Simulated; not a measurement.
# The band structure of KTaO₃

KTaO₃, cubic, space group Pm3̄m (No. 221), a = 3.988 Å. These bands were calculated with the PBEsol functional (a plane-wave cutoff of 420 eV and 6 × 6 × 6 k-points). Dots are the computed points. Zero is the top of the valence band.

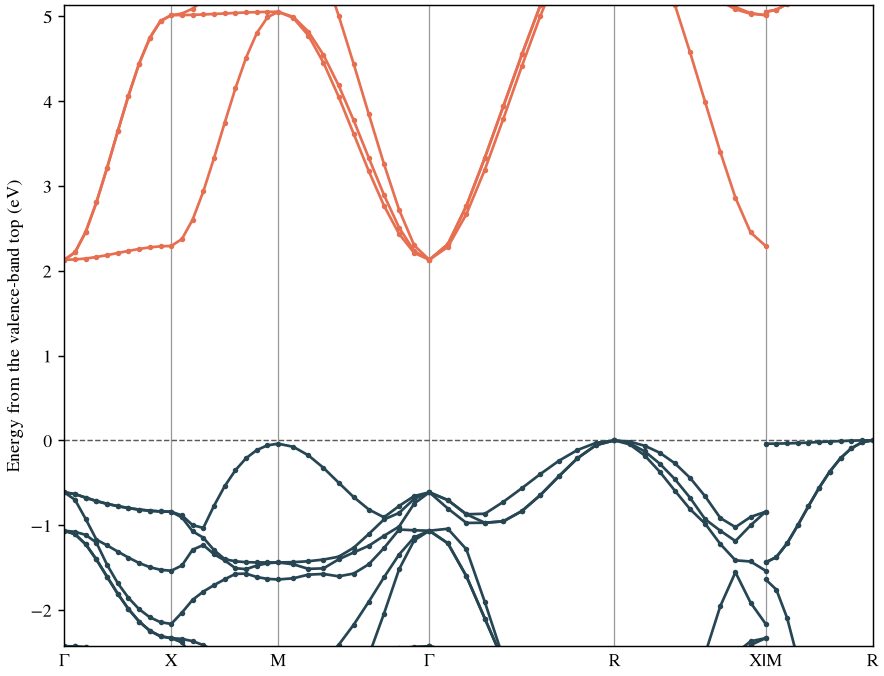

Along this path the valence-band top lies at R and the conduction-band bottom at Γ. That makes an indirect gap of 2.13 eV. Vertical transitions start at 2.74 eV, at Γ. Gaps from PBEsol tend to fall short of measured ones, often by a third or more. The run leaves out spin–orbit coupling, which for Ta splits and shifts bands noticeably.

Measured cost: 8.5 s on 8 threads of Arm Neoverse V1, shared host (SCF, optical response and bands, PBEsol, KTaO3, 5 atoms, k-mesh 6×6×6, cutoff 420 eV, dense mesh 8×8×8).
